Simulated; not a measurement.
# How the atoms sit in W

W (space group Im3̄m, No. 229); a = 3.170 Å. This is the relaxed structure, by r²SCAN.

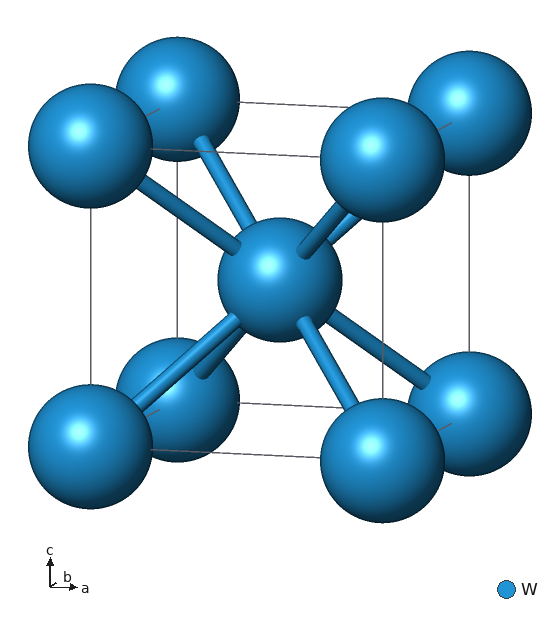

Thin lines mark the conventional cell.

Around each W lie eight W, at the corners of a regular cube, 2.74 Å away. Six more follow at 3.17 Å.

The conventional cell holds 2 formula units in 31.8 Å³, which makes a density of 19.17 g/cm³.

Run time: 9.6 s on 2 threads of Arm Neoverse V2, shared host (cell relaxation, r2SCAN, W, 1 atom, k-mesh 17×17×17, cutoff 500 eV).
